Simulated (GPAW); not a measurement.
# Angle-resolved view of monolayer P, strain -2 %

How far below the vacuum do the levels of monolayer P, strain -2 % lie, and where along the normal do they sit?

Method: DFT, PBEsol, PAW datasets of GPAW, plane waves, scalar-relativistic, in GPAW 26.7.0.

**1. Starting point**

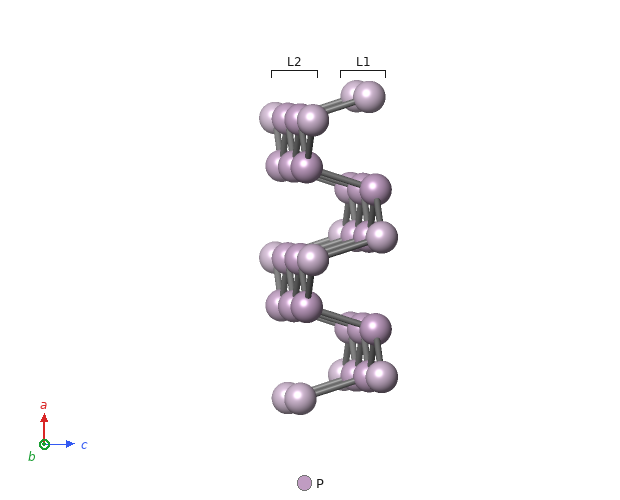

The starting structure, seen from the side, with the c axis across the page (phosphorus pink). 2×2×1 cells are drawn. Some periodic images of atoms are drawn too.

The cell holds 4 atoms: 4 P. Cell: a = 4.292 Å, b = 3.250 Å, c = 17.131 Å, α = 90.0°, β = 90.0°, γ = 90.0°. It derives from P. How the cell was made: sheets cut from a layered crystal; 1 sheet; biaxial strain (%): -2. Regions: L1, 2 atoms (2 P); L2, 2 atoms (2 P). Vacuum lies along c.

Structure file:

```
P
1.0
     4.29171    0.00000    0.00000
     0.00000    3.25007    0.00000
     0.00000    0.00000   17.13077
P
4
Direct
  0.41932 0.00000 0.56219
  0.08068 0.50000 0.56219
  0.91932 0.50000 0.43781
  0.58068 0.00000 0.43781
```

**2. Relaxation**

The cut or typed positions aren't at rest, and spectra shift with geometry, so the relaxation comes first.

run.py

```python
import json
import numpy as np
from ase import Atoms
from ase.parallel import paropen
from gpaw import GPAW, PW, FermiDirac, Mixer, MixerDif, setup_paths
from ase.constraints import FixAtoms
from ase.optimize import BFGS

setup_paths.insert(0, '.')
atoms = Atoms(['P', 'P', 'P', 'P'],
              cell=[[4.291714, 0.0, 0.0], [0.0, 3.250072, 0.0], [0.0, 0.0, 17.130768]],
              scaled_positions=[[0.41932, 0.0, 0.562191], [0.08068, 0.5, 0.562191], [0.91932, 0.5, 0.437809], [0.58068, 0.0, 0.437809]],
              pbc=(True, True, True))
params = dict(mode=PW(420),
              xc='PBEsol',
              kpts={'size': (6, 6, 1), 'gamma': True},
              occupations=FermiDirac(0.02),
              nbands=-8,
              maxiter=200,
              txt='gs.txt',
              mixer=Mixer(0.05, 8, 80))
atoms.calc = calc = GPAW(**params)
opt = BFGS(atoms, trajectory='relax.traj', logfile='relax.log')
done = opt.run(fmax=0.03, steps=45)
atoms.get_potential_energy()
ef = calc.get_fermi_level()
nk, ns = len(calc.get_ibz_k_points()), calc.get_number_of_spins()
out = dict(free=atoms.get_potential_energy(force_consistent=True), ef=ef, nel=calc.get_number_of_electrons(), cell=atoms.cell[:], frac=atoms.get_scaled_positions(wrap=False),
           eig=[[calc.get_eigenvalues(k, s) for k in range(nk)] for s in range(ns)], forces=atoms.get_forces(apply_constraint=False), done=bool(done))
out['v'] = calc.get_electrostatic_potential().mean(axis=(0, 1))
with paropen('out.json', 'w') as f:
    json.dump(out, f, default=lambda a: a.tolist())
```

The run is started by

```console
> gpaw-setup -f PBEsol P > setup.log
> OMP_NUM_THREADS=1 mpirun -n 2 gpaw python run.py > run.log
```

Numbers of over 12 decimals in the logs are rounded to 6 here.

The log of the run:

```text
__  _  _
 | _ |_)|_||  |
 |__||  | ||/\| - 26.7.0

units:  Angstrom and eV
cores:  2
OpenMP: True

Versions:

Paths:
        _gpaw.cpython-312-x86_64-linux-gnu.so

Git-hashes:

OMP_NUM_THREADS: 1

Environment variables:
  GPAW_CPUPY:          False
  GPAW_DEBUG:          False
  GPAW_MPI_BACKEND:    cgpaw
  GPAW_MPI_OPTIONS:    None
  GPAW_NO_C_EXTENSION: False
  GPAW_NO_GPU_MPI:     False
  GPAW_TRACE:          False
  GPAW_USE_GPUS:       False

Input parameters:
  mode=PW(ecut=420.0),
  kpts=MonkhorstPack(size=(6, 6, 1), gamma=True),
  maxiter=200,
  mixer=Pulay(name='pulay', nmaxold=8, beta=0.05, weight=80, sigma=0.015, g_ss=None),
  nbands=-8,
  occupations=Occupations(name='fermi-dirac', width=0.02, fixmagmom=False),
  xc=XC(name='PBEsol')

Diagonalizing LCAO Hamiltonian
Converting LCAO to pw mode
   .----------.
  /|          |
 * |          |
 | |          |
 | |          |
 | |          |
 | |          |
 | |          |
 | |          |
 | |          |
 | P          |
 | |  P       |
 | |          |
 | |        P |
 | |   P      |
 | |          |
 | |          |
 | |          |
 | |          |
 | |          |
 | |          |
 | .----------.
 |/          /
 *----------*

Atoms  # Å, Bohr magnetons
|   | symbol |        x |        y |        z |    initial magnetic moments |
|---|--------|----------|----------|----------|-----------------------------|
| 0 |      P | 1.799602 | 0.000000 | 9.630764 | ( 0.0000,  0.0000,  0.0000) |
| 1 |      P | 0.346255 | 1.625036 | 9.630764 | ( 0.0000,  0.0000,  0.0000) |
| 2 |      P | 3.945459 | 1.625036 | 7.500004 | ( 0.0000,  0.0000,  0.0000) |
| 3 |      P | 2.492112 | 0.000000 | 7.500004 | ( 0.0000,  0.0000,  0.0000) |

Unit cell  # Å
| periodic |        x |        y |         z |   lengths |    angles |
|----------|----------|----------|-----------|-----------|-----------|
|      yes | 4.291714 | 0.000000 |  0.000000 |  4.291714 | 90.000000 |
|      yes | 0.000000 | 3.250072 |  0.000000 |  3.250072 | 90.000000 |
|      yes | 0.000000 | 0.000000 | 17.130768 | 17.130768 | 90.000000 |

Number of symmetries: 4
Symmetry operations  # r_c * U_cc + t_c -> r_c
|   | kind |            matrix            |
|---|------|------------------------------|
| 0 |  E   |  1, 0, 0,  0, 1, 0,  0, 0, 1 |
| 1 |  σ   |  1, 0, 0,  0,-1, 0,  0, 0, 1 |
| 2 |  C2  | -1, 0, 0,  0, 1, 0,  0, 0,-1 |
| 3 |  i   | -1, 0, 0,  0,-1, 0,  0, 0,-1 |

BZ-sampling:
  Number of BZ points: 36
  Number of IBZ points: 16

  Monkhorst-Pack size: [6, 6, 1]
  Monkhorst-Pack shift: [0.083333, 0.083333, 0.0]

K-points  # in reciprocal-cell coordinates
|     |                                coordinates |     weight |
|-----|--------------------------------------------|------------|
|   0 | (  0.00000000,   0.00000000,   0.00000000) | 0.02777778 |
|   1 | (  0.00000000,   0.16666667,   0.00000000) | 0.05555556 |
|   2 | (  0.00000000,   0.33333333,   0.00000000) | 0.05555556 |
|   3 | (  0.00000000,   0.50000000,   0.00000000) | 0.02777778 |
|   4 | (  0.16666667,   0.00000000,   0.00000000) | 0.05555556 |
|   5 | (  0.16666667,   0.16666667,   0.00000000) | 0.11111111 |
|   6 | (  0.16666667,   0.33333333,   0.00000000) | 0.11111111 |
|   7 | (  0.16666667,   0.50000000,   0.00000000) | 0.05555556 |
|   8 | (  0.33333333,   0.00000000,   0.00000000) | 0.05555556 |
|   9 | (  0.33333333,   0.16666667,   0.00000000) | 0.11111111 |
| ... |                                            |            |
|  15 | (  0.50000000,   0.50000000,   0.00000000) | 0.02777778 |

Plane wave coefficients: 4722
Cutoff: 420.0 eV

Spin-components: 1 (collinear spins)
Bands:           18
Projectors:      20
Spin-degeneracy: 2
Datatype:        complex128

  Storage: CPU
  Wave functions: 21_385_728 bytes (10_692_864 per core)
  Projectors: 21_385_728 bytes (10_692_864 per core)

Parallelization:
  kpt:    2
  domain: 1
  band:   1

Density:
  Valence electrons: 20.0
  Components: 1
  Grid points: [21 16 81]
  Charge: 0.0  # |e|

Potential:
  Grid points: [21 16 81]

species:
  P:
    name:    Phosphorus
    Z:       15.0
    valence: 5
    core:    10
    charge:  0.0  # [|e|]
    compensation charges:
      type: gauss
      rc: 0.30  # [Å]
      lmax: 2
    cutoffs:
      filter: 1.69  # [Å]
      core: 1.81  # [Å]
    projectors
    | kind |    occ | energy [eV] | rcut [Å] |
    |------|--------|-------------|----------|
    |   3s |  2.000 |     -13.916 |    0.953 |
    |   3p |  3.000 |      -5.479 |    0.953 |
    |    s |        |      13.296 |    0.953 |
    |    p |        |      21.732 |    0.953 |
    |    d |        |       0.000 |    0.953 |

    Using partial waves for P as LCAO basis

Reference energy: -37147.566971  # eV

eigensolver:
  PPCG
  Converge bands: occupied
  niter=2

density mixing:
  Pulay-Mixer
  Linear mixing parameters: 0.05
  Old densities: 8
  Fourier metric: weight=80, sigma=0.015

occupation numbers:
  Fermi-Dirac:
    width: 0.0200  # eV

poisson solver:
  ecut: 3360.0  # eV

xc functional:
  name: PBEsol with 2 nearest neighbor stencil

Initialization done in: 1.917 s

convergence criteria:
- Maximum [total energy] change in last 3 cyles: 0.0005 eV / valence electron
- Maximum integral of absolute [dens]ity change: 0.0001 electrons / valence electron
- Maximum integral of absolute [eigenst]ate change: 4e-08 eV^2 / valence electron
maximum number of iterations: 200

SCF iterations
|iter     |     time |      energy | eigst |  dens |
|---------|----------|-------------|-------|-------|
|iter:   1|          |  -22.759753 | +0.23 |       |
|iter:   2|          |  -22.803593 | -1.33 | -1.00 |
|iter:   3|          |  -22.644719 | -2.25 | -1.03 |
|iter:   4|          |  -22.638073 | -2.79 | -1.43 |
|iter:   5|          |  -22.632496 | -2.96 | -1.73 |
|iter:   6|          |  -22.632481c| -3.75 | -2.08 |
|iter:   7|          |  -22.631163c| -3.84 | -2.25 |
|iter:   8|          |  -22.631183c| -5.11 | -2.80 |
|iter:   9|          |  -22.631159c| -5.18 | -2.78 |
|iter:  10|          |  -22.631070c| -5.02 | -2.94 |
|iter:  11|          |  -22.631068c| -6.32 | -3.59 |
|iter:  12|          |  -22.631068c| -6.86 | -3.81 |
|iter:  13|          |  -22.631068c| -7.62c| -4.50c|

Converged in 13 steps
SCF loop duration: 13.837 s (1.064 s/step)
Energy contributions relative to reference atoms: (reference = -37147.566971)

Energy contributions:
  Kinetic:          29.744854
  Coulomb:         -27.387363
  Zero:             -0.097262
  External:          0.000000
  Xc:              -24.891295
  Entropy:          -0.000003
  Spinorbit:         0.000000
[...]
|iter:  11|          |  -22.646776c| -7.73c| -4.19c|

Converged in 11 steps
SCF loop duration: 13.497 s (1.227 s/step)
Energy contributions relative to reference atoms: (reference = -37147.566971)

Energy contributions:
  Kinetic:          27.855448
  Coulomb:         -25.921062
  Zero:             -0.097147
  External:          0.000000
  Xc:              -24.484014
  Entropy:          -0.000000
  Spinorbit:         0.000000
  ----------------------------
  Free energy:     -22.646776
  Extrapolated:    -22.646776

dipole moment: (0.000055, -17.617608, 0.000218)  # |e|*Ang

Fermi level: -1.089
Eigenvalues  # (at kpt = [0.000, 0.000, 0.000])
| band index |      eig [eV] | occ [0-2] |
|------------|---------------|-----------|
[...]
|        ... |               |           |
[...]
Gap: 0.458 eV
Transition (v -> c):
  (s=0, k=0, n=9, [0.00, 0.00, 0.00]) -> (s=0, k=0, n=10, [0.00, 0.00, 0.00])
No difference between direct/indirect transitions

Forces  # eV/Ang
|        x |       y |        z |
|----------|---------|----------|
|  0.01463 | 0.00000 |  0.04290 |  # P    0
| -0.01459 | 0.00000 |  0.04293 |  # P    1
|  0.01459 | 0.00000 | -0.04293 |  # P    2
| -0.01463 | 0.00000 | -0.04290 |  # P    3

Force computation time: 0.160  # s
   .----------.
  /|          |
 * |          |
[...]
| P          |
 | |  P       |
[...]
| |        P |
 | |   P      |
[...]
| .----------.
 |/          /
 *----------*

Atoms  # Å, Bohr magnetons
|   | symbol |        x |         y |        z |    initial magnetic moments |
|---|--------|----------|-----------|----------|-----------------------------|
| 0 |      P | 1.818297 | -0.000000 | 9.632246 | ( 0.0000,  0.0000,  0.0000) |
| 1 |      P | 0.327561 |  1.625036 | 9.632246 | ( 0.0000,  0.0000,  0.0000) |
| 2 |      P | 3.964153 |  1.625036 | 7.498522 | ( 0.0000,  0.0000,  0.0000) |
| 3 |      P | 2.473417 |  0.000000 | 7.498522 | ( 0.0000,  0.0000,  0.0000) |

Unit cell  # Å
| periodic |        x |        y |         z |   lengths |    angles |
|----------|----------|----------|-----------|-----------|-----------|
|      yes | 4.291714 | 0.000000 |  0.000000 |  4.291714 | 90.000000 |
|      yes | 0.000000 | 3.250072 |  0.000000 |  3.250072 | 90.000000 |
|      yes | 0.000000 | 0.000000 | 17.130768 | 17.130768 | 90.000000 |

Initialization done in: 0.351 s

convergence criteria:
- Maximum [total energy] change in last 3 cyles: 0.0005 eV / valence electron
- Maximum integral of absolute [dens]ity change: 0.0001 electrons / valence electron
- Maximum integral of absolute [eigenst]ate change: 4e-08 eV^2 / valence electron
maximum number of iterations: 200

SCF iterations
|iter     |     time |      energy | eigst |  dens |
|---------|----------|-------------|-------|-------|
|iter:   1|          |  -22.647121c| -4.76 |       |
[...]
|iter:   5|          |  -22.646900c| -6.15 | -3.64 |
|iter:   6|          |  -22.646900c| -7.67c| -3.88 |
|iter:   7|          |  -22.646899c| -7.37 | -3.89 |
|iter:   8|          |  -22.646899c| -7.82c| -4.35c|

Converged in 8 steps
SCF loop duration: 9.425 s (1.178 s/step)
Energy contributions relative to reference atoms: (reference = -37147.566971)

Energy contributions:
  Kinetic:          27.726879
  Coulomb:         -25.827294
  Zero:             -0.096468
  External:          0.000000
  Xc:              -24.450016
  Entropy:          -0.000000
  Spinorbit:         0.000000
  ----------------------------
  Free energy:     -22.646900
  Extrapolated:    -22.646899

dipole moment: (0.000090, -17.617961, 0.000358)  # |e|*Ang

Fermi level: -1.090
Eigenvalues  # (at kpt = [0.000, 0.000, 0.000])
| band index |      eig [eV] | occ [0-2] |
|------------|---------------|-----------|
[...]
|        ... |               |           |
[...]
Gap: 0.456 eV
Transition (v -> c):
  (s=0, k=0, n=9, [0.00, 0.00, 0.00]) -> (s=0, k=0, n=10, [0.00, 0.00, 0.00])
No difference between direct/indirect transitions

Forces  # eV/Ang
|        x |       y |        z |
|----------|---------|----------|
| -0.00190 | 0.00000 |  0.03922 |  # P    0
|  0.00190 | 0.00000 |  0.03921 |  # P    1
| -0.00190 | 0.00000 | -0.03921 |  # P    2
|  0.00190 | 0.00000 | -0.03922 |  # P    3

Force computation time: 0.124  # s
   .----------.
  /|          |
 * |          |
[...]
| |          |
 | P          |
 | |  P       |
 | |          |
 | |        P |
 | |   P      |
 | |          |
 | |          |
 | |          |
 | |          |
 | |          |
 | |          |
 | .----------.
 |/          /
 *----------*

Atoms  # Å, Bohr magnetons
|   | symbol |        x |         y |        z |    initial magnetic moments |
|---|--------|----------|-----------|----------|-----------------------------|
| 0 |      P | 1.819358 | -0.000000 | 9.634394 | ( 0.0000,  0.0000,  0.0000) |
| 1 |      P | 0.326501 |  1.625036 | 9.634395 | ( 0.0000,  0.0000,  0.0000) |
| 2 |      P | 3.965213 |  1.625036 | 7.496373 | ( 0.0000,  0.0000,  0.0000) |
| 3 |      P | 2.472356 |  0.000000 | 7.496374 | ( 0.0000,  0.0000,  0.0000) |

Unit cell  # Å
| periodic |        x |        y |         z |   lengths |    angles |
|----------|----------|----------|-----------|-----------|-----------|
|      yes | 4.291714 | 0.000000 |  0.000000 |  4.291714 | 90.000000 |
|      yes | 0.000000 | 3.250072 |  0.000000 |  3.250072 | 90.000000 |
|      yes | 0.000000 | 0.000000 | 17.130768 | 17.130768 | 90.000000 |

Initialization done in: 0.270 s

convergence criteria:
- Maximum [total energy] change in last 3 cyles: 0.0005 eV / valence electron
- Maximum integral of absolute [dens]ity change: 0.0001 electrons / valence electron
- Maximum integral of absolute [eigenst]ate change: 4e-08 eV^2 / valence electron
maximum number of iterations: 200

SCF iterations
|iter     |     time |      energy | eigst |  dens |
|---------|----------|-------------|-------|-------|
|iter:   1|          |  -22.648024c| -4.11 |       |
|iter:   2|          |  -22.647793c| -5.78 | -2.67 |
|iter:   3|          |  -22.647114c| -4.36 | -2.75 |
|iter:   4|          |  -22.647107c| -6.29 | -3.24 |
|iter:   5|          |  -22.647006c| -5.59 | -3.33 |
|iter:   6|          |  -22.647006c| -6.97 | -3.59 |
|iter:   7|          |  -22.647003c| -6.76 | -3.59 |
|iter:   8|          |  -22.647003c| -7.65c| -4.16c|

Converged in 8 steps
SCF loop duration: 8.096 s (1.012 s/step)
Energy contributions relative to reference atoms: (reference = -37147.566971)

Energy contributions:
  Kinetic:          27.385671
  Coulomb:         -25.566266
  Zero:             -0.095822
  External:          0.000000
  Xc:              -24.370585
  Entropy:          -0.000000
  Spinorbit:         0.000000
  ----------------------------
  Free energy:     -22.647003
  Extrapolated:    -22.647003

dipole moment: (0.000137, -17.618477, 0.000548)  # |e|*Ang

Fermi level: -1.095
Eigenvalues  # (at kpt = [0.000, 0.000, 0.000])
| band index |      eig [eV] | occ [0-2] |
|------------|---------------|-----------|
[...]
|        ... |               |           |
[...]
|         10 |        -0.876 |     0.000 |
|         11 |         0.211 |     0.000 |
|         12 |         1.554 |     0.000 |
|         13 |         2.394 |     0.000 |
|         14 |         2.952 |     0.000 |
|         15 |         3.025 |     0.000 |
|         16 |         4.096 |     0.000 |
|         17 |         4.613 |     0.000 |

Gap: 0.441 eV
Transition (v -> c):
  (s=0, k=0, n=9, [0.00, 0.00, 0.00]) -> (s=0, k=0, n=10, [0.00, 0.00, 0.00])
No difference between direct/indirect transitions

Forces  # eV/Ang
|        x |       y |        z |
|----------|---------|----------|
| -0.01721 | 0.00000 |  0.00799 |  # P    0
|  0.01721 | 0.00000 |  0.00798 |  # P    1
| -0.01721 | 0.00000 | -0.00798 |  # P    2
|  0.01721 | 0.00000 | -0.00799 |  # P    3

Force computation time: 0.130  # s
```

It took 65 s on 2 MPI ranks of Intel Xeon at 2.80GHz (Skylake/Cascade Lake), shared host.

Relaxation path:

```csv
step,energy less that of the first step (eV),largest force (eV/Å)
1,0.0000,0.4307
2,-0.0088,0.2821
3,-0.0157,0.0453
4,-0.0158,0.0393
5,-0.0159,0.0190
```

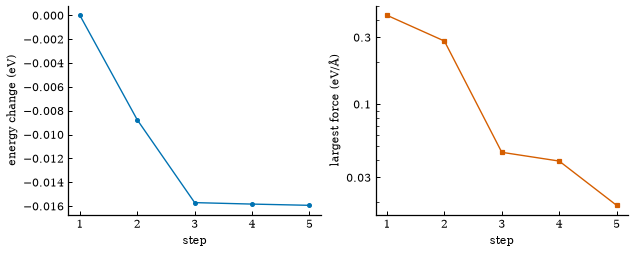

Energy and largest force along the relaxation.

The atoms that moved most (Å):

```csv
atom,dx,dy,dz,length
P4,-0.020,0.000,-0.004,0.020
P1,0.020,0.000,0.004,0.020
P2,-0.020,0.000,0.004,0.020
P3,0.020,0.000,-0.004,0.020
```

Final coordinates:

```
P
1.0
     4.29171    0.00000    0.00000
     0.00000    3.25007    0.00000
     0.00000    0.00000   17.13077
P
4
Cartesian
  1.8194 0.0000 9.6344
  0.3265 1.6250 9.6344
  3.9652 1.6250 7.4964
  2.4724 0.0000 7.4964
```

A gap read on the k-mesh alone can miss the band edges.

Numbers from this step:

- free energy: -22.65 eV
- Fermi energy: -1.095 eV
- gap on the k-mesh: 0.4407 eV
- ionisation potential, upper face: 4.792 eV
- upper vacuum level less the lowest empty level (Kohn–Sham affinity): 4.351 eV
- ionisation potential, lower face: 4.792 eV

The relaxation ends 4.0 meV an atom lower, with a reported largest force of 0.019 eV/Å.

(Continued in part 2 of 2.)

[Logs are printed without paths, hosts, clocks, repeated set-up lines and the standing remarks that a program may print on its own settings, such as how far it seeks lower states.]

[Hosts, paths, dates, database ids (printed as entryN), source tags and the programs' standing remarks are cut or masked in the printed files.]

[Maps of the electrostatic potential energy from the unnamed code leave out the sawtooth potential of an applied field or a dipole correction, so their vacuum need not be flat; work functions include it.]
